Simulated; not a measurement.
System: Li₃SeF, space group Pm-3m (No. 221) (cell built by us, not taken from a database).

Structure:
```yaml
crystal:
  lattice:
    - [3.99572, 0.00000, 0.00000]
    - [0.00000, 3.99572, 0.00000]
    - [0.00000, 0.00000, 3.99572]
  atoms:
    - { symbol: Li, position: [0.50000, 0.00000, 0.00000] }
    - { symbol: Li, position: [0.00000, 0.50000, 0.00000] }
    - { symbol: Li, position: [0.00000, 0.00000, 0.50000] }
    - { symbol: Se, position: [0.50000, 0.50000, 0.50000] }
    - { symbol: F, position: [0.00000, 0.00000, 0.00000] }
```

How it was computed, with an electronic-structure code: elastic stress-strain coefficients at zero temperature from small strains of the given cell, Voigt order xx yy zz yz xz xy, Cartesian axes of the cell vectors; plane waves with PAW datasets, Γ-centred k mesh. Level: PBE, no spin polarisation.

wave cutoff 420 eV; k mesh 6×6×6; occupations fixed; ions relaxed; strain amplitude 0.002.

What does the calculation give for the Young's modulus as a function of direction in the xy, xz and yz planes?

Over all directions E runs from 84 to 89 GPa, a ratio of 1.05, so the solid is nearly isotropic. E is 84 GPa along x, y and z alike, and 89 GPa along the body diagonal x + y + z. The Hill averages are K = 47 GPa and G = 36 GPa, Poisson's ratio 0.19; K/G = 1.29.

Stiffness matrix C (GPa), Voigt order:
|  | xx | yy | zz | yz | xz | xy |
| --- | --- | --- | --- | --- | --- | --- |
| xx | 93.9 | 23.6 | 23.6 | 0.0 | 0.0 | 0.0 |
| yy | 23.6 | 93.9 | 23.6 | 0.0 | 0.0 | 0.0 |
| zz | 23.6 | 23.6 | 93.9 | 0.0 | 0.0 | 0.0 |
| yz | 0.0 | 0.0 | 0.0 | 37.4 | 0.0 | 0.0 |
| xz | 0.0 | 0.0 | 0.0 | 0.0 | 37.4 | 0.0 |
| xy | 0.0 | 0.0 | 0.0 | 0.0 | 0.0 | 37.4 |

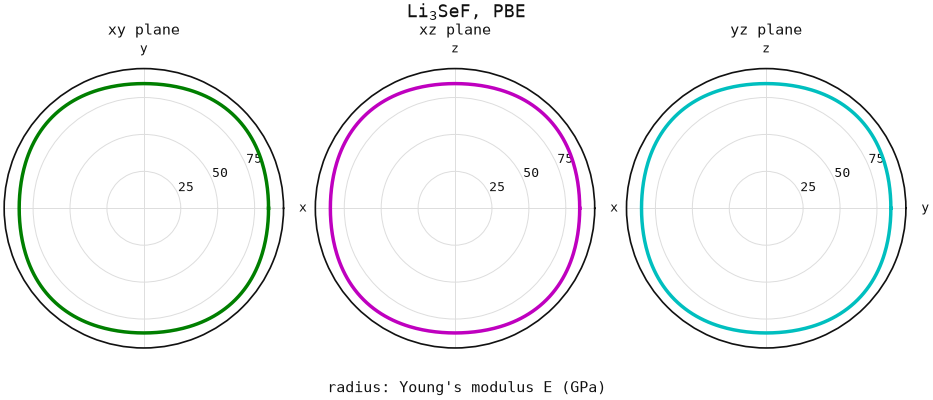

Time and hardware: the PBE elastic-constant run behind this (5 atoms in its input) needed 5.3 s (wall time) on one thread of AMD EPYC 9R45 (Zen 5), with a peak memory of 0.43 GiB. Command: `dft run input.yaml --threads 1 --pin off --max-ram 2560MiB --backend cpu --events-out ev --progress --plain --runs-dir out`. The host was shared, and the program was a development build.
